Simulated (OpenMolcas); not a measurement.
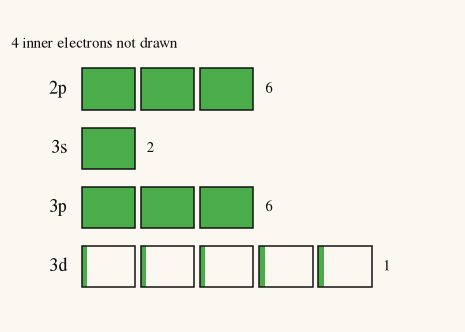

Fig. 1: The outer shells of the leading configuration of the lowest level: a box for each of the 2l + 1 orbitals, shaded by the share of the shell that is filled, with the electron count at the right.

## Multiconfigurational calculation for V⁴⁺

- system: V⁴⁺, among 6 point charges of −1 e at 2.12 Å, octahedron (Oh), whose field is part of the energies.
- method: state-averaged SS-CASPT2, IPEA shift 0.25, imaginary shift 0.1 hartree, closed shells 3s 3p correlated, active space 1 electron in the shell 3d, basis ANO-RCC-VDZP, DKH2 scalar Hamiltonian, spin-orbit coupling by RASSI with atomic mean-field integrals (OpenMolcas)

Input file:
```
&GATEWAY
Coord
1

V 0.0 0.0 0.0
Basis=ANO-RCC-VDZP
Group=XYZ
NoMove
AngMom=0.0 0.0 0.0
AMFI
XField
3 Angstrom 0
2.120000 0.000000 0.000000 -1.000000
0.000000 2.120000 0.000000 -1.000000
0.000000 0.000000 2.120000 -1.000000
&SEWARD
&RASSCF
FileOrb=start.orb
Symmetry=1
Spin=2
nActEl=1 0 0
Inactive=3 6
Ras2=5 0
CIRoot=5 5 1
SDav=5
CIMx=300
Iter=120 100
PrWF=0.3
OrbListing=Nothing
MaxOrb=0
>>> COPY $Project.JobIph JOB001
&RASSI
NrOfJobIphs=1 5
1 2 3 4 5
IphNames
JOB001
EJob
SpinOrbit
DIPRint=1.0
SOCoupling=1000.0
Subsets=2
Property=9
'ANGMOM' 1 'ANGMOM' 2 'ANGMOM' 3 'MLTPL  1' 1 'MLTPL  1' 2 'MLTPL  1' 3
'AMFI' 1 'AMFI' 2 'AMFI' 3
SOProperty=3
'ANGMOM' 1 'ANGMOM' 2 'ANGMOM' 3
>>> COPY JOB001 $Project.JobIph
&CASPT2
Multistate=5 1 2 3 4 5
NoMult
Frozen=2 3
IPEA=0.25
Imaginary=0.1
MaxIter=60
WThr=0.0 0.3 0.05
PrWF=0.5
NoMix
```

The file start.orb holds starting orbitals from an earlier step. A driver script formed the levels outside the program, from RASSI's spin-orbit matrix and the CASPT2 energies (for multi-state variants, the effective Hamiltonian), averaged over the components of each term or state. The log and the time are those of the CASPT2 step.

Hardware: 1 thread of Intel Xeon (Sapphire Rapids), 256 GiB of memory available, shared host.

Command:
```bash
OMP_NUM_THREADS=1 MOLCAS_MEM=1689 MOLCAS_PROJECT=a pymolcas a.inp > a.log  # once for each step of the input, in one work folder
```

The program's output (extracts):
```
--- CASPT2 ---
Orbital specifications:
      -----------------------

      Symmetry species                           1   2
                                                ag  au
      Frozen orbitals                            2   3
      Inactive orbitals                          1   3
      Active orbitals                            5   0
      Secondary orbitals                         7  13
      Deleted orbitals                           0   0
      Number of basis functions                 15  19
Type of calculation                        SS-CASPT2
      Fock operator                              state-specific
      IPEA shift                                 0.25
      Real shift                                 0.00
      Imaginary shift                            0.10
      The input orbitals will be transformed to quasi-canonical
Reference energy:        -950.6796101523
      E2 (Non-variational):      -0.1930478986
      Shift correction:          -0.0000664421
      E2 (Variational):          -0.1931143407
      Total energy:            -950.8727244929
      Residual norm:              0.0000002504
      Reference weight:           0.96638
      Contributions to the CASPT2 correlation energy
      Active & Virtual Only:          0.0000000002
      One Inactive Excited:          -0.0364940620
      Two Inactive Excited:          -0.1565538368
Reference energy:        -950.6796101523
      E2 (Non-variational):      -0.1930468213
      Shift correction:          -0.0000664402
      E2 (Variational):          -0.1931132614
      Total energy:            -950.8727234137
      Residual norm:              0.0000002503
      Reference weight:           0.96638
      Contributions to the CASPT2 correlation energy
      Active & Virtual Only:          0.0000000002
      One Inactive Excited:          -0.0364929824
      Two Inactive Excited:          -0.1565538391
::    CASPT2 Root  1     Total energy:   -950.87272449
::    CASPT2 Root  2     Total energy:   -950.87272341
::    CASPT2 Root  3     Total energy:   -950.87272413
::    CASPT2 Root  4     Total energy:   -950.86555714
::    CASPT2 Root  5     Total energy:   -950.86564249
```

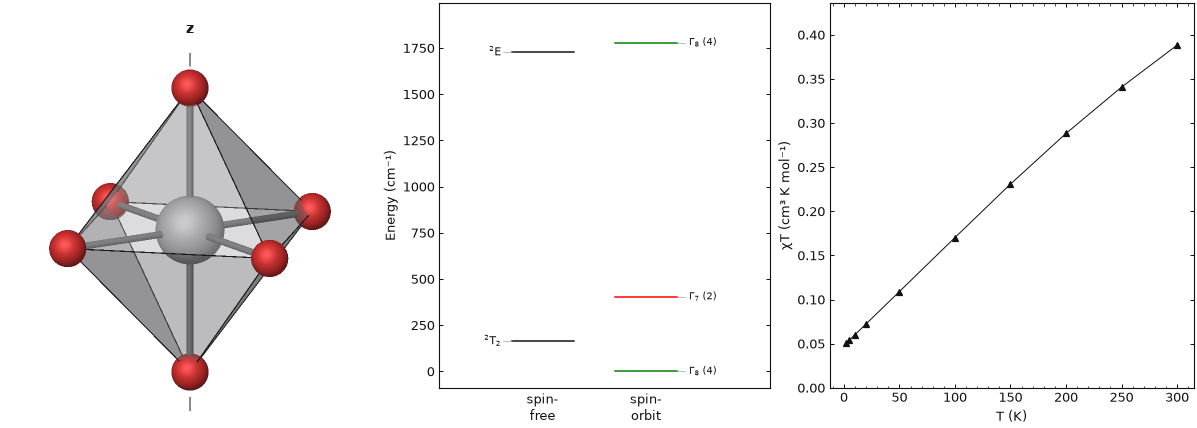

Fig. 2: V⁴⁺ (3d) among 6 point charges of −1 e at 2.12 Å, arranged as: octahedron (Oh), with its levels and susceptibility. Labels give the representation in O, Td, D4 or D3 as the site allows (double group for half-integer spin) where it could be assigned and, in brackets, the degeneracy; spin-free states, where drawn, share the zero of the spin-orbit levels. Powder susceptibility by Van Vleck's formula. The ground level is Γ₈, 4-fold degenerate, 100 % from states of spin multiplicity 2. The next level lies at 403 cm⁻¹ (Γ₇). The lowest spin-free state is ²T₂, from the free-ion D term; of the same spin there follows at 1,560 cm⁻¹ (²E) above it. A ligand-field fit to the spin-free states gives |10Dq| = 1,560 cm⁻¹. χT is 0.0506 cm³ K mol⁻¹ at 2 K and 0.388 at 300 K, an effective moment of 1.76 μB.

Summary:

```
                                 quantity               value
                                  outcome           converged
      energy of the lowest spin-free term  −950.87272 hartree
    energy of the lowest spin-orbit level  −950.87348 hartree
                CASPT2 correlation energy     −0.1931 hartree
largest spread among components of a term           18.7 cm⁻¹
                  lowest reference weight               0.966
                                wall time              0.62 s
```

Notes:

To bear in mind: point charges lack covalency, field too small at true ligand charges.
